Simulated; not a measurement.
System: GdCo5, space group P6/mmm.

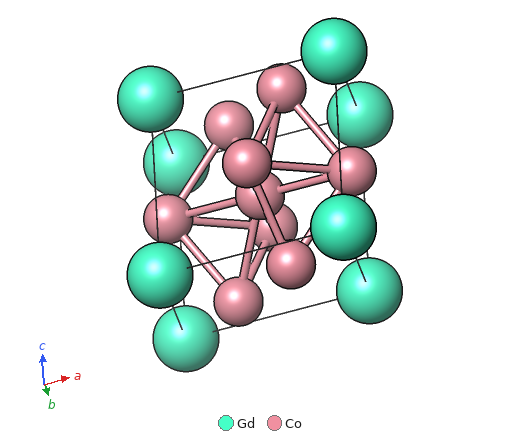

The structure (gadolinium teal, cobalt pink). Some periodic images of atoms are drawn too.

```xyz
6
Lattice="4.9600 0.0000 0.0000 -2.4800 4.2955 0.0000 0.0000 0.0000 3.9890" Properties=species:S:1:pos:R:3 pbc="T T T"
Gd    0.0000    0.0000    0.0000
Co    2.4800    0.0000    1.9945
Co    1.2400    2.1477    1.9945
Co   -1.2400    2.1477    1.9945
Co    0.0000    2.8637    0.0000
Co    2.4800    1.4318    0.0000
```

Computed with an electronic-structure code: LDA with U = 6 eV on Gd f; plane-wave spin-polarised DFT, collinear, default PAW files, self-consistent single point. Settings: cutoff 420 eV, 8×8×8 k-mesh, Fermi-Dirac occupations, smearing width 0.15 eV, initial order ferro ++++++, supercell matrix ([1, 0, 0], [0, 1, 0], [0, 0, 1]), start orbitals atoms, starting moments 7 2 2 2 2 2 μB. The run is spin-polarised. Functional: LDA with U = 6 eV on Gd f. The cell is a database entry; whether it is the phase that this substance takes at low temperature was not checked, so the results belong to this structure alone. The 4f shell is half filled, so it carries no orbital moment to first order.

Give the site moment at this level of theory.

By Hund's rule a half-filled 4f shell holds seven parallel spins, so Gd carries about 7 μB. Symmetry leaves 3 kinds of site among the 6 atoms, and equivalent atoms carry values of equal size. Of the site moment by atom, the largest in size is 7.16 μB, on Gd1.

Site moment by atom:

| atom | site moment (μB) |
| --- | --- |
| Gd1 | 7.16 |
| Co2 | -1.48 |
| Co3 | -1.48 |
| Co4 | -1.48 |
| Co5 | -1.48 |
| Co6 | -1.48 |

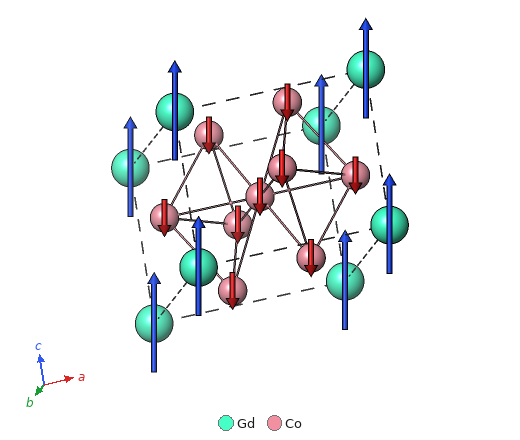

Site moment as arrows, the longest 7.16 μB. Up and down stand for the sign. Arrows give size and sign along the axis of quantisation, drawn up and down the page. Each arrow also spans its atom, so small moments look longer than they are. The two directions have two colours.

Cost of the run (SCF, LDA+U, spin-polarised, GdCo5, 6 atoms, k-mesh 8×8×8, cutoff 420 eV): 62 s of wall time on 4 threads of Arm Neoverse V1, shared host.

[Logs and program files are shortened in this print: banners, set-up blocks, solver, clock and traceback lines can be left out without a mark of their own.]

[Logs are printed without paths, hosts, clocks, repeated set-up lines and the standing remarks that a program may print on its own settings, such as how far it seeks lower states.]

[Hosts, paths, dates, database ids (printed as entryN), source tags and the programs' standing remarks are cut or masked in the printed files.]

[Where a cell is said to come from a database of computed structures, the database is the Materials Project.]
